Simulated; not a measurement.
# AlN2 (doublet): PBE, BLYP, r2SCAN, B97M-V, PBE0, B3LYP, wB97M-V, B2PLYP over vertical spin and charge gaps, def2-QZVPP

How well do these functionals follow the top wave-function level for AlN2 (doublet) over vertical spin and charge gaps?

Computed with an electronic-structure code, Gaussian basis. Level: def2-QZVPP, all electrons in the functionals, frozen cores in the correlation of double hybrids and RPA.

The runs, in order: PBE, BLYP, r2SCAN, B97M-V, PBE0, B3LYP, wB97M-V, B2PLYP, at charge 0, doublet; charge 0, quartet; charge 1, singlet; charge 1, triplet.

2 further runs of the same task are left out: 2 set aside as unsound or not needed.

**1. The system**

The geometry is a PBE0/def2-TZVP stationary point (not a proven minimum).

3 atoms, charge 0, spin multiplicity 2.

Atoms are counted from 1 here; the program's logs count them from 0.

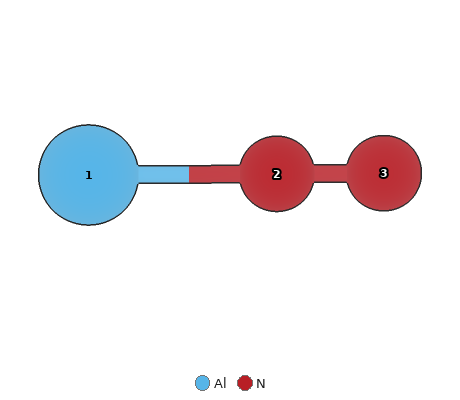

The geometry (aluminium blue, nitrogen red); atoms are numbered from 1 in the order of the file.

No dispersion term is added; B97M-V, wB97M-V hold VV10 nonlocal correlation. B3LYP takes the VWN-RPA correlation.

The geometry shown and the zero of energy belong to the point charge 0, doublet. The yardstick, UCCSD(T), and other wave-function levels (R restricted, U unrestricted, valence and pair active spaces) come from earlier runs.

**2. PBE, charge 0, doublet**

Contents of in.yaml:

```yaml
crystal:
  periodic: [false, false, false]
  atoms:
    - {symbol: Al, position_ang: [0.000000, 0.000000, 1.697108]}
    - {symbol: N, position_ang: [0.000000, 0.000000, -0.285214]}
    - {symbol: N, position_ang: [0.000000, 0.000000, -1.411894]}
basis:
  gaussian: {orbitals: "def2-QZVPP.json"}
magnetization: {spin_polarized: true, initial_magnetization: 1}
hamiltonian: {xc: {name: PBE}}
output: {orbitals: {seedname: orbitals}}
```

The run is started by

```console
> dft run in.yaml --threads 1 --pin off --events-out ev --progress --plain --max-ram 2393MiB
```

Standard output, cut to the lines that bear on the results:

```text
Functional definition: PBE
  name "PBE"
  cite "Perdew, Burke & Ernzerhof, Phys. Rev. Lett. 77, 3865 (1996) doi:10.1103/PhysRevLett.77.3865"
  parent pbe
[...]
688 factors; their error is unknown
[...]
mean field -9570.47488453 eV, -351.7084649057 hartree, gradient 5.5e-5 eV, S^2 0.755712; 2 other end points of the search recorded, 0 dependent functions left out
reference -9570.47492611 eV, -351.7084664337 hartree; 14, 13 occupied and 170, 171 virtual orbitals, 688 factors
Total energy: -9570.47492611 eV, -351.7084664337 hartree
```

Run time: 7.5 s. Hardware: 1 thread of Arm Neoverse V1, shared host; peak memory 0.29 GiB.

From the report: ⟨S²⟩ of the determinant 0.756 (pure doublet: 0.75).

**3. PBE, charge 0, quartet**

in.yaml, as its differences from that of step 2:

```diff
@@ -8,3 +8,3 @@
   gaussian: {orbitals: "def2-QZVPP.json"}
-magnetization: {spin_polarized: true, initial_magnetization: 1}
+magnetization: {spin_polarized: true, initial_magnetization: 3}
 hamiltonian: {xc: {name: PBE}}
```

Launched as before.

Standard output, cut to the lines that bear on the results:

```text
Functional definition: PBE
  name "PBE"
  cite "Perdew, Burke & Ernzerhof, Phys. Rev. Lett. 77, 3865 (1996) doi:10.1103/PhysRevLett.77.3865"
  parent pbe
[...]
688 factors; their error is unknown
[...]
mean field -9568.41221478 eV, -351.6326631904 hartree, gradient 1.6e-5 eV, S^2 3.753148; 0 other end points of the search recorded, 0 dependent functions left out
reference -9568.41225976 eV, -351.6326648434 hartree; 15, 12 occupied and 169, 172 virtual orbitals, 688 factors
Total energy: -9568.41225976 eV, -351.6326648434 hartree
```

It took 4.8 s on 1 thread of Arm Neoverse V1, shared host.

From the report: ⟨S²⟩ of the determinant 3.753 (pure quartet: 3.75).

From charge 0, doublet: +2.063 eV.

**4. PBE, charge 1, singlet**

in.yaml, as its differences from that of step 3:

```diff
@@ -8,3 +8,3 @@
   gaussian: {orbitals: "def2-QZVPP.json"}
-magnetization: {spin_polarized: true, initial_magnetization: 3}
+total_charge: 1
 hamiltonian: {xc: {name: PBE}}
```

Launched as before.

Standard output, cut to the lines that bear on the results:

```text
Functional definition: PBE
  name "PBE"
  cite "Perdew, Burke & Ernzerhof, Phys. Rev. Lett. 77, 3865 (1996) doi:10.1103/PhysRevLett.77.3865"
  parent pbe
[...]
688 factors; their error is unknown
[...]
mean field -9563.60540537 eV, -351.4560162028 hartree, gradient 3.7e-5 eV, S^2 0.000000; 2 other end points of the search recorded, 0 dependent functions left out
reference -9563.60544190 eV, -351.4560175452 hartree; 13, 13 occupied and 171, 171 virtual orbitals, 688 factors
Total energy: -9563.60544190 eV, -351.4560175452 hartree
```

Run time: 6 s. Hardware: 1 thread of Arm Neoverse V1, shared host.

From charge 0, doublet: +6.869 eV.

**5. PBE, charge 1, triplet**

in.yaml, as its differences from that of step 4:

```diff
@@ -9,2 +9,3 @@
 total_charge: 1
+magnetization: {spin_polarized: true, initial_magnetization: 2}
 hamiltonian: {xc: {name: PBE}}
```

The command is unchanged.

Standard output, cut to the lines that bear on the results:

```text
Functional definition: PBE
  name "PBE"
  cite "Perdew, Burke & Ernzerhof, Phys. Rev. Lett. 77, 3865 (1996) doi:10.1103/PhysRevLett.77.3865"
  parent pbe
[...]
688 factors; their error is unknown
[...]
mean field -9561.27069643 eV, -351.3702172319 hartree, gradient 6.6e-5 eV, S^2 2.001572; 4 other end points of the search recorded, 0 dependent functions left out
reference -9561.27074166 eV, -351.3702188940 hartree; 14, 12 occupied and 170, 172 virtual orbitals, 688 factors
Total energy: -9561.27074166 eV, -351.3702188940 hartree
```

Wall time 11 s (1 thread of Arm Neoverse V1, shared host); peak memory 0.31 GiB.

From the report: ⟨S²⟩ of the determinant 2.002 (pure triplet: 2.00).

From charge 0, doublet: +9.204 eV.

**6. BLYP, charge 0, doublet**

in.yaml, as its differences from that of step 5:

```diff
@@ -8,5 +8,3 @@
   gaussian: {orbitals: "def2-QZVPP.json"}
-total_charge: 1
-magnetization: {spin_polarized: true, initial_magnetization: 2}
-hamiltonian: {xc: {name: PBE}}
-output: {orbitals: {seedname: orbitals}}
+magnetization: {spin_polarized: true, initial_magnetization: 1}
+hamiltonian: {xc: {name: BLYP}}
```

The command is unchanged.

Standard output, cut to the lines that bear on the results:

```text
Functional definition: BLYP
  name "BLYP"
  cite "Becke, Phys. Rev. A 38, 3098 (1988) doi:10.1103/PhysRevA.38.3098"
  cite "Lee, Yang & Parr, Phys. Rev. B 37, 785 (1988) doi:10.1103/PhysRevB.37.785"
[...]
688 factors; their error is unknown
[...]
mean field -9577.35553014 eV, -351.9613239678 hartree, gradient 6.3e-5 eV, S^2 0.753933; 1 other end points of the search recorded, 0 dependent functions left out
reference -9577.35581562 eV, -351.9613344592 hartree; 14, 13 occupied and 170, 171 virtual orbitals, 688 factors
Total energy: -9577.35581562 eV, -351.9613344592 hartree
```

Wall time 7 s (1 thread of Arm Neoverse V1, shared host); peak memory 0.29 GiB.

From the report: ⟨S²⟩ of the determinant 0.754 (pure doublet: 0.75).

**7. BLYP, charge 0, quartet**

in.yaml, as its differences from that of step 6:

```diff
@@ -8,3 +8,3 @@
   gaussian: {orbitals: "def2-QZVPP.json"}
-magnetization: {spin_polarized: true, initial_magnetization: 1}
+magnetization: {spin_polarized: true, initial_magnetization: 3}
 hamiltonian: {xc: {name: BLYP}}
```

Same command.

Standard output, cut to the lines that bear on the results:

```text
Functional definition: BLYP
  name "BLYP"
  cite "Becke, Phys. Rev. A 38, 3098 (1988) doi:10.1103/PhysRevA.38.3098"
  cite "Lee, Yang & Parr, Phys. Rev. B 37, 785 (1988) doi:10.1103/PhysRevB.37.785"
[...]
688 factors; their error is unknown
[...]
mean field -9574.99543627 eV, -351.8745921179 hartree, gradient 4.0e-5 eV, S^2 3.753040; 0 other end points of the search recorded, 0 dependent functions left out
reference -9574.99571858 eV, -351.8746024926 hartree; 15, 12 occupied and 169, 172 virtual orbitals, 688 factors
Total energy: -9574.99571858 eV, -351.8746024926 hartree
```

Run time: 4.2 s. Hardware: 1 thread of Arm Neoverse V1, shared host.

From the report: ⟨S²⟩ of the determinant 3.753 (pure quartet: 3.75).

From charge 0, doublet: +2.360 eV.

**8. BLYP, charge 1, singlet**

in.yaml, as its differences from that of step 7:

```diff
@@ -8,3 +8,3 @@
   gaussian: {orbitals: "def2-QZVPP.json"}
-magnetization: {spin_polarized: true, initial_magnetization: 3}
+total_charge: 1
 hamiltonian: {xc: {name: BLYP}}
```

Same command.

Standard output, cut to the lines that bear on the results:

```text
Functional definition: BLYP
  name "BLYP"
  cite "Becke, Phys. Rev. A 38, 3098 (1988) doi:10.1103/PhysRevA.38.3098"
  cite "Lee, Yang & Parr, Phys. Rev. B 37, 785 (1988) doi:10.1103/PhysRevB.37.785"
[...]
688 factors; their error is unknown
[...]
mean field -9570.66542826 eV, -351.7154672583 hartree, gradient 6.1e-5 eV, S^2 0.000000; 2 other end points of the search recorded, 0 dependent functions left out
reference -9570.66570250 eV, -351.7154773366 hartree; 13, 13 occupied and 171, 171 virtual orbitals, 688 factors
Total energy: -9570.66570250 eV, -351.7154773366 hartree
```

It took 6.5 s on 1 thread of Arm Neoverse V1, shared host.

From charge 0, doublet: +6.690 eV.

**9. BLYP, charge 1, triplet**

in.yaml, as its differences from that of step 8:

```diff
@@ -9,2 +9,3 @@
 total_charge: 1
+magnetization: {spin_polarized: true, initial_magnetization: 2}
 hamiltonian: {xc: {name: BLYP}}
```

Same command.

Standard output, cut to the lines that bear on the results:

```text
Functional definition: BLYP
  name "BLYP"
  cite "Becke, Phys. Rev. A 38, 3098 (1988) doi:10.1103/PhysRevA.38.3098"
  cite "Lee, Yang & Parr, Phys. Rev. B 37, 785 (1988) doi:10.1103/PhysRevB.37.785"
[...]
688 factors; their error is unknown
[...]
mean field -9568.12305046 eV, -351.6220365978 hartree, gradient 7.5e-5 eV, S^2 2.001554; 4 other end points of the search recorded, 0 dependent functions left out
reference -9568.12333098 eV, -351.6220469064 hartree; 14, 12 occupied and 170, 172 virtual orbitals, 688 factors
Total energy: -9568.12333098 eV, -351.6220469064 hartree
```

Run time: 13 s. Hardware: 1 thread of Arm Neoverse V1, shared host; peak memory 0.3 GiB.

From the report: ⟨S²⟩ of the determinant 2.002 (pure triplet: 2.00).

From charge 0, doublet: +9.232 eV.

**10. r2SCAN, charge 0, doublet**

in.yaml, as its differences from that of step 9:

```diff
@@ -8,4 +8,3 @@
   gaussian: {orbitals: "def2-QZVPP.json"}
-total_charge: 1
-magnetization: {spin_polarized: true, initial_magnetization: 2}
-hamiltonian: {xc: {name: BLYP}}
+magnetization: {spin_polarized: true, initial_magnetization: 1}
+hamiltonian: {xc: {name: r2SCAN}}
```

Launched as before.

Standard output, cut to the lines that bear on the results:

```text
Functional definition: r2SCAN
  name "r2SCAN"
  cite "Furness, Kaplan, Ning, Perdew & Sun, J. Phys. Chem. Lett. 11, 8208 (2020) doi:10.1021/acs.jpclett.0c02405"
  cite "Furness, Kaplan, Ning, Perdew & Sun, J. Phys. Chem. Lett. 11, 9248 (2020) doi:10.1021/acs.jpclett.0c03077"
  parent r2scan
[...]
688 factors; their error is unknown
[...]
mean field -9574.85448916 eV, -351.8694124072 hartree, gradient 2.2e-5 eV, S^2 0.763049; 3 other end points of the search recorded, 0 dependent functions left out
reference -9574.85450903 eV, -351.8694131375 hartree; 14, 13 occupied and 170, 171 virtual orbitals, 688 factors
Total energy: -9574.85450903 eV, -351.8694131375 hartree
```

Run time: 33 s. Hardware: 1 thread of Arm Neoverse V1, shared host; peak memory 0.38 GiB.

From the report: ⟨S²⟩ of the determinant 0.763 (pure doublet: 0.75).

**11. r2SCAN, charge 0, quartet**

in.yaml, as its differences from that of step 10:

```diff
@@ -8,3 +8,3 @@
   gaussian: {orbitals: "def2-QZVPP.json"}
-magnetization: {spin_polarized: true, initial_magnetization: 1}
+magnetization: {spin_polarized: true, initial_magnetization: 3}
 hamiltonian: {xc: {name: r2SCAN}}
```

Same command.

Standard output, cut to the lines that bear on the results:

```text
Functional definition: r2SCAN
  name "r2SCAN"
  cite "Furness, Kaplan, Ning, Perdew & Sun, J. Phys. Chem. Lett. 11, 8208 (2020) doi:10.1021/acs.jpclett.0c02405"
  cite "Furness, Kaplan, Ning, Perdew & Sun, J. Phys. Chem. Lett. 11, 9248 (2020) doi:10.1021/acs.jpclett.0c03077"
  parent r2scan
[...]
688 factors; their error is unknown
[...]
mean field -9573.09977079 eV, -351.8049276964 hartree, gradient 4.5e-5 eV, S^2 3.758959; 0 other end points of the search recorded, 0 dependent functions left out
reference -9573.09979197 eV, -351.8049284747 hartree; 15, 12 occupied and 169, 172 virtual orbitals, 688 factors
Total energy: -9573.09979197 eV, -351.8049284747 hartree
```

Run time: 10 s. Hardware: 1 thread of Arm Neoverse V1, shared host.

From the report: ⟨S²⟩ of the determinant 3.759 (pure quartet: 3.75).

From charge 0, doublet: +1.755 eV.

**12. r2SCAN, charge 1, singlet**

in.yaml, as its differences from that of step 11:

```diff
@@ -8,3 +8,3 @@
   gaussian: {orbitals: "def2-QZVPP.json"}
-magnetization: {spin_polarized: true, initial_magnetization: 3}
+total_charge: 1
 hamiltonian: {xc: {name: r2SCAN}}
```

Same command.

Standard output, cut to the lines that bear on the results:

```text
Functional definition: r2SCAN
  name "r2SCAN"
  cite "Furness, Kaplan, Ning, Perdew & Sun, J. Phys. Chem. Lett. 11, 8208 (2020) doi:10.1021/acs.jpclett.0c02405"
  cite "Furness, Kaplan, Ning, Perdew & Sun, J. Phys. Chem. Lett. 11, 9248 (2020) doi:10.1021/acs.jpclett.0c03077"
  parent r2scan
[...]
688 factors; their error is unknown
[...]
mean field -9567.86727277 eV, -351.6126369410 hartree, gradient 2.6e-5 eV, S^2 0.000000; 2 other end points of the search recorded, 0 dependent functions left out
reference -9567.86728403 eV, -351.6126373546 hartree; 13, 13 occupied and 171, 171 virtual orbitals, 688 factors
Total energy: -9567.86728403 eV, -351.6126373546 hartree
```

It took 11 s on 1 thread of Arm Neoverse V1, shared host.

From charge 0, doublet: +6.987 eV.

**13. r2SCAN, charge 1, triplet**

in.yaml, as its differences from that of step 12:

```diff
@@ -9,2 +9,3 @@
 total_charge: 1
+magnetization: {spin_polarized: true, initial_magnetization: 2}
 hamiltonian: {xc: {name: r2SCAN}}
```

The command is unchanged.

Standard output, cut to the lines that bear on the results:

```text
Functional definition: r2SCAN
  name "r2SCAN"
  cite "Furness, Kaplan, Ning, Perdew & Sun, J. Phys. Chem. Lett. 11, 8208 (2020) doi:10.1021/acs.jpclett.0c02405"
  cite "Furness, Kaplan, Ning, Perdew & Sun, J. Phys. Chem. Lett. 11, 9248 (2020) doi:10.1021/acs.jpclett.0c03077"
  parent r2scan
[...]
688 factors; their error is unknown
[...]
mean field -9565.89360937 eV, -351.5401061487 hartree, gradient 9.0e-5 eV, S^2 2.004479; 4 other end points of the search recorded, 0 dependent functions left out
reference -9565.89362447 eV, -351.5401067035 hartree; 14, 12 occupied and 170, 172 virtual orbitals, 688 factors
Total energy: -9565.89362447 eV, -351.5401067035 hartree
```

Run time: 26 s. Hardware: 1 thread of Arm Neoverse V1, shared host; peak memory 0.35 GiB.

From the report: ⟨S²⟩ of the determinant 2.004 (pure triplet: 2.00).

From charge 0, doublet: +8.961 eV.

(Part 1 of 3 ends here.)
